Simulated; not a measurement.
## Electronic structure of TiAl₂ in real space

The calculation's input:

```
crystal:
  lattice:
    - [2.0538311864, -6.343682339, 0.0]
    - [2.0538311864, 6.343682339, 0.0]
    - [0.0, 0.0, 3.9678090995]
  atoms:
    - { symbol: Ti, position: [0.6560238671, 0.3439761329, 0.0] }
    - { symbol: Ti, position: [0.3439761329, 0.6560238671, 0.0] }
    - { symbol: Al, position: [0.0, 0.0, 0.0] }
    - { symbol: Al, position: [0.8270925779, 0.1729074221, 0.5] }
    - { symbol: Al, position: [0.1729074221, 0.8270925779, 0.5] }
    - { symbol: Al, position: [0.5, 0.5, 0.5] }
basis:
  ecutwfc: 520.0
kpoints:
  mp_grid: { grid: [12, 12, 12] }
hamiltonian:
  xc: pbe
  pseudopotentials: { kind: paw, paw: { folder: soft_1 } }
scf:
  occupations: { method: gaussian, width: 0.15 }
output:
  forces: true
  stress: true
  eigenvalues: true
  write_density: true
  write_potential: true
  elf: true
  volumetric_format: npy
```

Run with:

```sh
dft run input.yaml --threads 4 --pin off --max-ram 8192MiB --backend cpu --events-out ev --progress --plain --runs-dir out
```

Below, planes, directions and counts refer to the conventional cell (a = 4.11 Å, b = 12.69 Å, c = 3.97 Å, α = 90.00°, β = 90.00°, γ = 90.00°).

Space group Cmmm; a point of a scan over the structure, not its minimum; computed pressure about −7 GPa in this cell; computed without spin polarisation; PAW files of the earlier set (soft_1).

Method: DFT PBE, scalar-relativistic, plane waves, PAW.

Core electrons are frozen (PAW), and the valence fields are smoothed inside the atomic spheres.

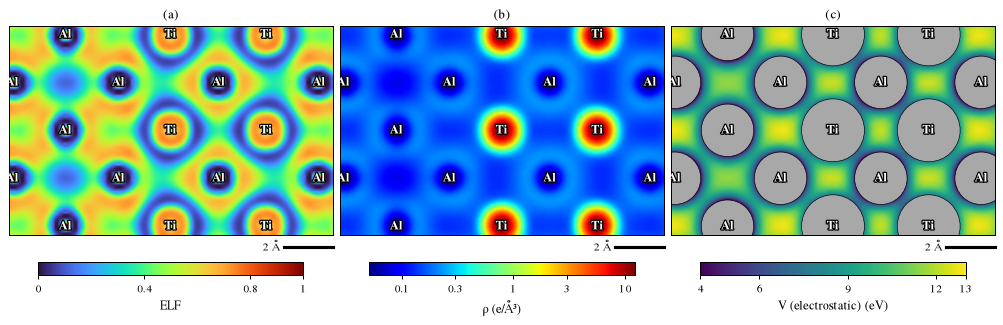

Figure 1. (a) ELF; (b) valence electron density; (c) electrostatic potential energy of an electron on the (100) plane of the conventional cell. Grey discs cover the atomic cores in the potential map.

Interpret the plot.

Answer.
- The plane passes through Ti and Al nuclei.
- Ti–Al (2.80 Å): ρ at the midpoint is about 0.2 e/Å³; the ELF is about 0.35 at the midpoint.
- Ti–Al (2.94 Å): the density is about 0.18 e/Å³ at the midpoint; the ELF is about 0.40 at the midpoint.
- Between the atoms the lowest density in this plane is 0.08 e/Å³.
- The features right at Ti lie inside the PAW spheres, where the map follows smoothed inner orbitals and isn't to be read closely.
- Outside the cores the potential energy rises away from the atoms and is highest about 2.0 Å from the nearest atoms; its zero is arbitrary.

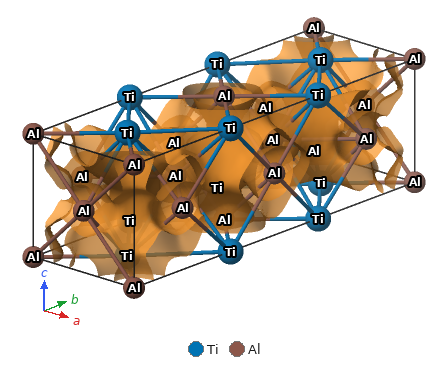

Figure 2. Isosurface of the electron localisation function at 0.55 (orange), seen at an oblique angle. Core shells and regions of very low density are left out. Sticks mark near contacts.

Describe the localisation domains.

Answer. The ELF exceeds this value in one network that runs through the whole crystal, counted in one cell of 12 atoms. Any copies at cell faces, edges or corners count once. Profiles from the grid: Al–Al (2.84 Å): the ELF peaks at about 0.70 between the atoms.

Does the calculation give a band gap?

Answer. It is metallic or semimetallic at this level of theory: no gap opens.

Timing: the PBE single point behind this (6 atoms in its input) took 19 s on 4 threads of Intel Xeon Platinum 8488C (Sapphire Rapids), with a peak memory of 1.1 GiB. The host was shared, and the program was a development build.
